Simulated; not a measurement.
# The band structure of BAs

BAs in the hexagonal space group P6₃mc, with a = 3.341 Å and c = 5.531 Å. These bands were computed with LDA (a plane-wave cutoff of 420 eV and 9 × 9 × 4 k-points). Dots are the computed points. Zero is the top of the valence band.

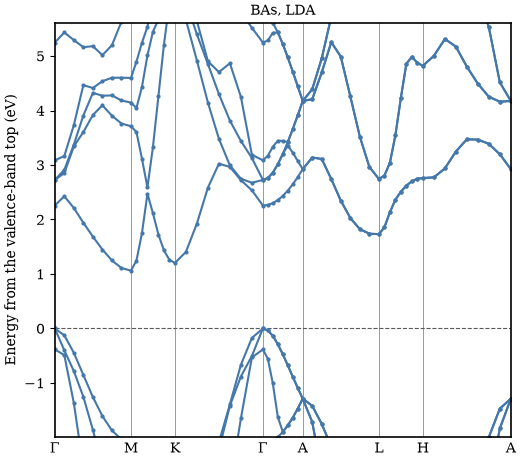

Along this path the valence-band top lies at Γ and the conduction-band bottom at M. That makes an indirect gap of 1.06 eV. Vertical transitions start at 2.26 eV, at Γ. LDA as a rule gives too small a gap, so the measured one is probably larger. Spin–orbit coupling isn't included. This is not the usual form of BAs, which has the space group F4̄3m.

```
point  highest filled (eV)  lowest empty (eV)  difference (eV)
    Γ                 0.00               2.26             2.26
    M                −2.09               1.06             3.15
    K                −4.67               1.20             5.87
    A                −1.29               2.92             4.21
    L                −3.37               1.73             5.10
    H                −2.87               2.76             5.63
```

Some of these levels lie outside the frame of the plot.

Measured cost: 6.4 s on 4 threads of Intel Xeon Platinum 8488C (Sapphire Rapids), shared host (SCF, dense-mesh levels and bands, from a saved state, LDA, BAs, 4 atoms, k-mesh 9×9×4, cutoff 420 eV, dense mesh 24×24×10). The earlier runs whose files it reads are not counted.
